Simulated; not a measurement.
# How phonons limit the conductivity of Pt

Pt (space group Fm3̄m, No. 225), with a = 3.971 Å. Computed with PBE: phonons by linear response on 8 × 8 × 8 wavevectors and couplings interpolated to a 44 × 44 × 44 mesh, at the computed lattice constants.

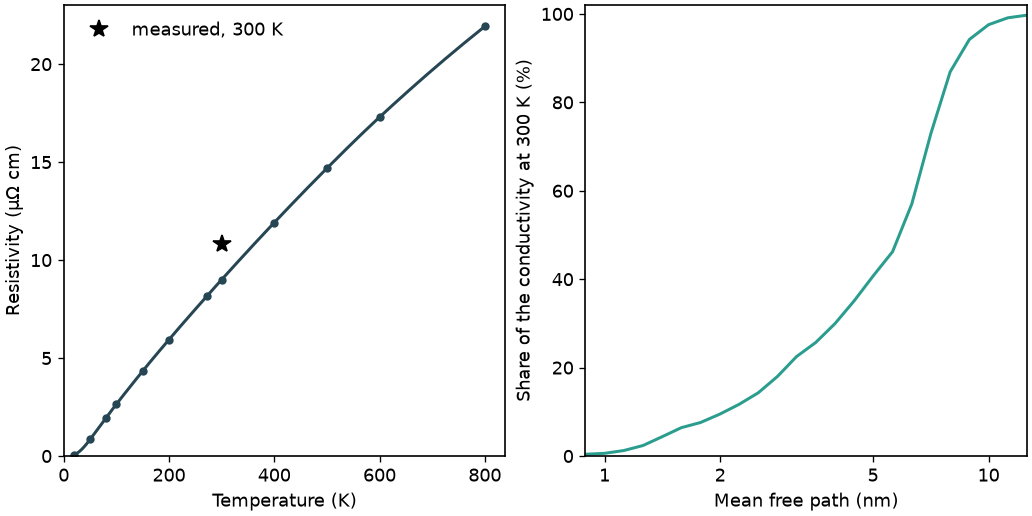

At 300 K scattering by phonons gives 9.00 μΩ cm. The measured resistivity of Pt is 10.8 μΩ cm, so the calculation is 17 % too low. Above room temperature the resistivity rises as T to the power 0.91, almost in proportion to T. Between 20 and 50 K the resistivity rises as T to the power 2.8: fewer phonons are excited, and those that are scatter electrons through small angles. At 300 K electrons with mean free paths under 5.9 nm carry half of the current; wires thinner than that conduct clearly worse than the bulk. Between the two finest meshes of electron states the value at 300 K still changes by 4 %. Impurities, defects and surfaces, which add to the resistivity of a real sample, are left out.

Spin–orbit coupling is left out; with Pt in the crystal it can change these values noticeably.

The run (DFPT phonons and electron-phonon coupling, PBE, Pt, 1 atom, k-mesh 24×24×24, cutoff 420 eV, q-mesh 8×8×8, dense mesh 44×44×44) took 8.3 min on 1 × NVIDIA GB200 (shared by up to 2 runs) with 16 threads of Arm Neoverse V2, shared host.
